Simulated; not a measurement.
# Which axis? Three views of Ti₅As₃

Ti₅As₃ (space group Pnma, No. 62), a = 9.702 Å, b = 7.698 Å and c = 6.662 Å. This is the relaxed structure, by PBEsol.

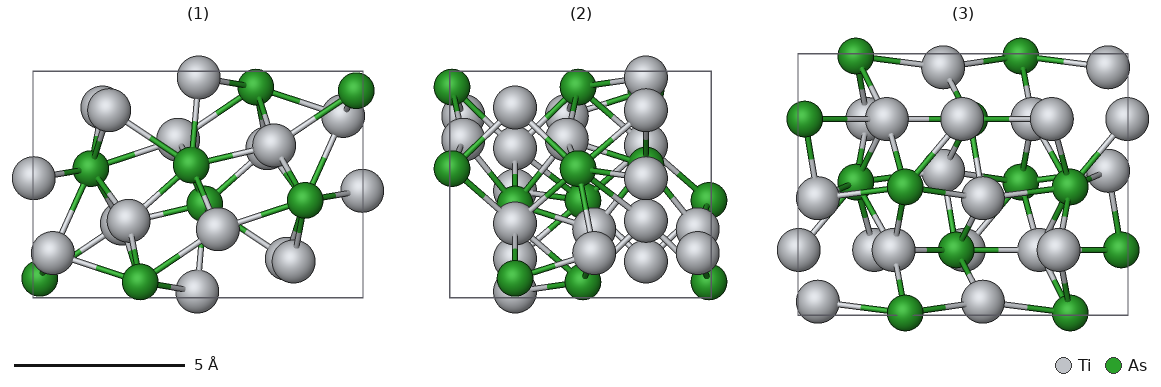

**Panel (1) looks down which axis?** Down b: its outline is spanned by a and c (9.70 by 6.66 Å), which the scale bar confirms.

**Panel (2) looks down which axis?** Down a: its outline is spanned by b and c (7.70 by 6.66 Å), which the scale bar confirms.

**Panel (3) looks down which axis?** Down c: its outline is spanned by a and b (9.70 by 7.70 Å), which the scale bar confirms.

The run says nothing on whether this crystal structure is the stable one.

The run (cell relaxation, PBEsol, Ti5As3, 32 atoms, k-mesh 4×5×6, cutoff 420 eV) took 4.1 min on 4 threads of Intel Xeon 6975P-C (Granite Rapids), shared host.
